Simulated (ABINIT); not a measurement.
# Quasiparticle gap of BaTe (Fm-3m) in ABINIT, part 3 of 3

Aim: the G0W0 gap of BaTe (Fm-3m) on PBE with spin-orbit coupling, step by step.

ABINIT 10.8.3; PBE and many-body steps on it, plane waves. Known limits of the many-body steps: not at the basis limit; screening head approximate; coarse k mesh.

So far. Step 4 (Empty states on the mesh, 2×2×2 mesh, 126 bands): On this mesh the gap is 1.261 eV. Step 5 (Screening, 2×2×2 mesh, 116 bands, screening to 98 eV): Local fields lower ε∞ by 18 %. On a Γ-centred mesh this coarse the value itself is usually too large, while a short band sum pulls it down.

The database entry behind the starting cell differs from later determinations by our own check (about 0.2 % short), so it need not match the best structure at ambient conditions.

### Step 6. Self-energy, 2×2×2 mesh, 116 bands, screening to 98 eV

The self-energy is evaluated for the states that the input lists, and the levels follow from it, in one-shot runs by the linearised quasiparticle equation.

This step: G0W0 on PBE with spin-orbit coupling, plane waves, norm-conserving pseudopotentials.

run.abi

```
acell 3*1.0 Angstrom
rprim 
  -0.000000000000 3.493000000000 3.493000000000
  3.493000000000 -0.000000000000 3.493000000000
  3.493000000000 3.493000000000 -0.000000000000
ntypat 2
znucl 56 52
natom 2
typat 1 2
xred 
  0.000000000000 0.000000000000 0.000000000000
  0.500000000000 0.500000000000 0.500000000000
pp_dirpath "pseudos"
pseudos "Ba.upf, Te.upf"
ecut 39
nspinor 2
ngkpt 2 2 2
nshiftk 1
shiftk 0 0 0
kptopt 1
chksymbreak 0
istwfk *1
occopt 1
irdwfk 1
optdriver 4
nband 116
gwcalctyp 0
ecutsigx 39
symsigma 0
nkptgw 2
kptgw 
  0.0000000000 0.0000000000 0.0000000000
  0.5000000000 0.5000000000 0.0000000000
bdgw 
  31 38
  31 38
ecuteps 3.6
irdscr 1
ppmodel 1
indata_prefix "in"
outdata_prefix "out"
tmpdata_prefix "tmp"
```

On the command line:

```console
$ OMP_NUM_THREADS=1 mpirun -n 4 abinit run.abi > log
```

Numbers of over 12 decimals in the logs are rounded to 6 here.

Output:

```text
.Version 10.8.3 of ABINIT. v10.8.2 released Aug 2026.

 Symmetries : space group Fm -3 m (#225); Bravais cF (face-center cubic)
[... echo of the input left out ...]
== DATASET  1 ==================================================================
-   mpi_nproc: 4, omp_nthreads: 1 (-1 if OMP is not activated)

--- !DatasetInfo
iteration_state: {dtset: 1, }
dimensions: {natom: 2, nkpt: 3, mband: 116, nsppol: 1, nspinor: 2, nspden: 1, mpw: 6735, }
cutoff_energies: {ecut:  39.0, pawecutdg:  -1.0, }
electrons: {nelect:   3.40000000E+01, charge:   0.00000000E+00, occopt:   1.00000000E+00, tsmear:   1.00000000E-02, }

 SIGMA: Calculation of the GW corrections

 Based on a program developped by R.W. Godby, V. Olevano, G. Onida, and L. Reining.
 Incorporated in ABINIT by V. Olevano, G.-M. Rignanese, and M. Torrent.
.Using double precision arithmetic ; gwpc =  8

[... cell and pseudopotentials left out ...]
--------------------------------------------------------------------------------

 ==== K-mesh for the wavefunctions ====
 Number of points in the irreducible wedge :     3
[... list of points left out ...]
 Together with 48 symmetry operations and time-reversal symmetry
 yields     8 points in the full Brillouin Zone.

 ==== Q-mesh for screening function ====
 Number of points in the irreducible wedge :     3
[... list of points left out ...]
 Together with 48 symmetry operations and time-reversal symmetry
 yields     8 points in the full Brillouin Zone.

 vcoul_init : cutoff-mode = AUXILIARY_FUNCTION
 q-points for optical limit:   1
     1)      0.000010    0.000020    0.000030
 setmesh: FFT mesh size selected  =    54x   54x   54
          total number of points  =       157464

 Number of electrons calculated from density =   34.0000; Expected =   34.0000
 average of density, n =  0.059109
 r_s =    1.5925
 omega_plasma =   23.4522 [eV]

 === KS Band Gaps ===
  >>>> For spin  1
   Minimum direct gap =   1.6297 [eV], located at k-point      :   0.5000  0.5000  0.0000
   Fundamental gap    =   1.2607 [eV], Top of valence bands at :   0.0000  0.0000  0.0000
                                       Bottom of conduction at :   0.5000  0.5000  0.0000
 SIGMA fundamental parameters:
 PLASMON POLE MODEL  1
 number of plane-waves for SigmaX                 6735
 number of plane-waves for SigmaC and W            169
 number of plane-waves for wavefunctions          6735
 number of bands                                   116
 number of independent spin polarizations            1
 number of spinorial components                      2
 number of k-points in IBZ                           3
 number of q-points in IBZ                           3
 number of symmetry operations                      48
 number of k-points in BZ                            8
 number of q-points in BZ                            8
 number of frequencies for dSigma/dE                 9
 frequency step for dSigma/dE [eV]                0.25
 number of omega for Sigma on real axis              0
 max omega for Sigma on real axis  [eV]           0.00
 zcut for avoiding poles [eV]                     0.10

 EPSILON^-1 parameters (SCR file):
 dimension of the eps^-1 matrix on file            169
 dimension of the eps^-1 matrix used               169
 number of plane-waves for wavefunctions          6735
 number of bands                                   116
 number of q-points in IBZ                           3
 number of frequencies                               2
 number of real frequencies                          1
 number of imag frequencies                          1

 matrix elements of self-energy operator (all in [eV])

 Perturbative Calculation

--- !SelfEnergy_ee
iteration_state: {dtset: 1, }
kpoint     : [   0.000,    0.000,    0.000, ]
spin       : 1
KS_gap     :    2.655
QP_gap     :    3.372
Delta_QP_KS:    0.716
data: !SigmaeeData |
     Band     E0 <VxcDFT>   SigX SigC(E0)      Z dSigC/dE  Sig(E)    E-E0       E
       31   4.935 -12.292 -14.296   2.035   0.811  -0.233 -12.267   0.026   4.960
       32   4.935 -12.292 -14.300   2.035   0.811  -0.233 -12.270   0.023   4.957
       33   4.935 -12.292 -14.290   2.032   0.811  -0.233 -12.265   0.028   4.962
       34   4.935 -12.292 -14.297   2.034   0.811  -0.233 -12.268   0.024   4.959
       35   7.590  -8.520  -4.160  -3.449   0.813  -0.231  -7.779   0.740   8.330
       36   7.590  -8.520  -4.161  -3.448   0.812  -0.231  -7.780   0.740   8.330
       37   7.590  -8.520  -4.163  -3.446   0.812  -0.231  -7.780   0.739   8.330
       38   7.590  -8.520  -4.160  -3.449   0.813  -0.231  -7.780   0.740   8.330

--- !SelfEnergy_ee
iteration_state: {dtset: 1, }
kpoint     : [   0.500,    0.500,    0.000, ]
spin       : 1
KS_gap     :    1.630
QP_gap     :    2.162
Delta_QP_KS:    0.532
data: !SigmaeeData |
     Band     E0 <VxcDFT>   SigX SigC(E0)      Z dSigC/dE  Sig(E)    E-E0       E
       31   4.051 -11.757 -13.937   2.080   0.818  -0.223 -11.839  -0.082   3.970
       32   4.051 -11.757 -13.937   2.080   0.818  -0.223 -11.839  -0.082   3.970
       33   4.566 -11.939 -14.005   2.008   0.813  -0.230 -11.986  -0.047   4.519
       34   4.566 -11.939 -14.005   2.007   0.813  -0.230 -11.986  -0.047   4.518
       35   6.195  -7.590  -3.748  -3.251   0.819  -0.222  -7.106   0.484   6.680
       36   6.195  -7.590  -3.748  -3.251   0.819  -0.222  -7.106   0.484   6.680
       37   9.136 -10.516  -5.723  -3.391   0.809  -0.237  -9.382   1.133  10.269
       38   9.136 -10.516  -5.723  -3.391   0.809  -0.237  -9.382   1.133  10.270

== END DATASET(S) ==============================================================
================================================================================

 -outvars: echo values of variables after computation  --------
           etotal      0.0000000000E+00
            nband         116
             nkpt           3
          spgroup         225
 [... the other variables as echoed above ...]

 Calculation completed.
```

The job ended after 29 s (4 MPI ranks of Intel Xeon Platinum 8375C at 2.90GHz (Ice Lake), shared host; peak memory 1.6 GiB; 1.9 min of CPU time).

Numbers from this step:

* G0W0 gap on the points computed: 1.718 eV
* starting gap on the mesh: 1.261 eV
* k of the valence top: 0, 0, 0
* k of the conduction bottom: 0.5, 0.5, 0
* Z at the valence top: 0.811
* Z at the conduction bottom: 0.819
* least direct G0W0 gap on the computed points: 2.161 eV

The gap on the mesh goes from 1.26 eV to 1.72 eV, a correction of +0.46 eV.

Limits: finite bands, cutoff and mesh; screening head approximate; coarse k mesh. v1 is the top filled band, c1 the lowest empty one. Levels before and after the correction, in eV, zero at the valence-band top of each column:

|  | conduction bottom | valence top |
| --- | --- | --- |
| Kohn-Sham | 1.26 | 0.00 |
| G0W0 | 1.72 | 0.00 |

|  | level | energy (eV) |
| --- | --- | --- |
| Kohn-Sham | Γ v3 | 0.000 |
| Kohn-Sham | Γ v2-v1 | 0.000 |
| Kohn-Sham | Γ c1-c3 | 2.655 |
| Kohn-Sham | (0.5 0.5 0) v3 | -0.883 |
| Kohn-Sham | (0.5 0.5 0) v2-v1 | -0.369 |
| Kohn-Sham | (0.5 0.5 0) c1-c2 | 1.261 |
| Kohn-Sham | (0.5 0.5 0) c3 | 4.201 |
| G0W0 | Γ v3 | -0.005 |
| G0W0 | Γ v2-v1 | 0.000 |
| G0W0 | Γ c1-c3 | 3.368 |
| G0W0 | (0.5 0.5 0) v3 | -0.992 |
| G0W0 | (0.5 0.5 0) v2-v1 | -0.443 |
| G0W0 | (0.5 0.5 0) c1-c2 | 1.718 |
| G0W0 | (0.5 0.5 0) c3 | 5.307 |

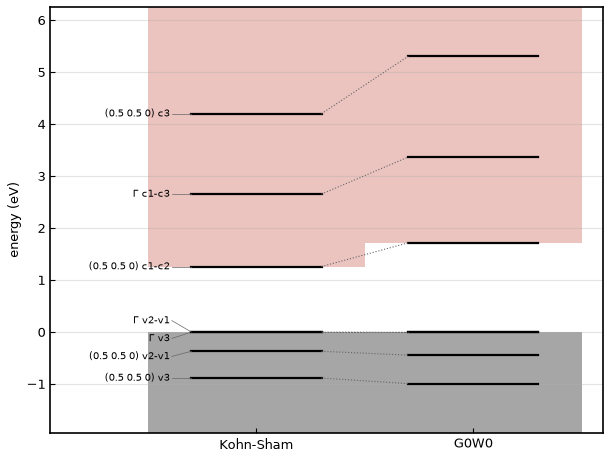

Levels before and after the correction. Shaded: valence and conduction bands.

### Step 7. Where the time went

Times are wall times on the hardware named with each run, good to a factor of about two.

| step | time | share | memory (GiB) |
| --- | --- | --- | --- |
| ground state | 74 s | 23 % | 0.52 |
| bands along the symmetry lines | 2 min | 37 % | 0.64 |
| empty states on the mesh | 81 s | 25 % | 0.4 |
| screening | 19 s | 6 % | 1.5 |
| self-energy | 29 s | 9 % | 1.6 |

### Step 8. Results

```yaml
pbe_gap: 1.26 eV, indirect
g0w0_gap_on_the_mesh: 1.72 eV
gw_settings: 2×2×2 mesh, 116 bands, screening to 98 eV, Godby-Needs plasmon pole
known_limits: not at the basis limit; screening head approximate; coarse k mesh
```

What this shows: G0W0 moves the gap on the mesh from 1.26 eV to 1.72 eV (+0.46 eV), with Z of 0.81 and 0.82 at the edges. Local fields lower the RPA ε∞ on this mesh from 16.03 to 13.20; a Γ-centred mesh this coarse tends to raise both, most where the direct gap is narrow, while a short band sum lowers them. Only 2 of the mesh's irreducible points were corrected, so a valley elsewhere could overtake. Bands and cutoff are finite, so the gap is not at the basis limit. The miss can reach some tenths of an eV and take either sign; the mesh is an error of its own. In the G0W0 run levels were corrected at 2 k points alone, so a gap called «on the mesh» is the least over those, and an edge elsewhere would be missed. The 2×2×2 mesh is coarse for this cell, which bears on the long-range parts of exchange and screening. The long-wavelength limit of the screening leaves out the non-local commutator, which shifts ε∞.

[Paths, hosts, dates, memory and timing lines, banners, echoed tables and standing remarks are left out of the program output.]

[Logs are printed without paths, hosts, clocks, repeated set-up lines and the standing remarks that a program may print on its own settings, such as how far it seeks lower states.]

[Runs of the session that timed out or met a known fault of the program may be left out.]

[Hosts, paths, dates, database ids (printed as entryN), source tags and the programs' standing remarks are cut or masked in the printed files.]

[G0W0 gaps are taken among the corrected bands and points alone; a level outside them can change the order at an edge.]

[Where the unnamed code stands beside ABINIT at settings called matched, ABINIT's density can come from a denser mesh and the files from another edition; pairs whose starting gaps differed by over 0.03 eV were left out, so agreement reads better than it is.]
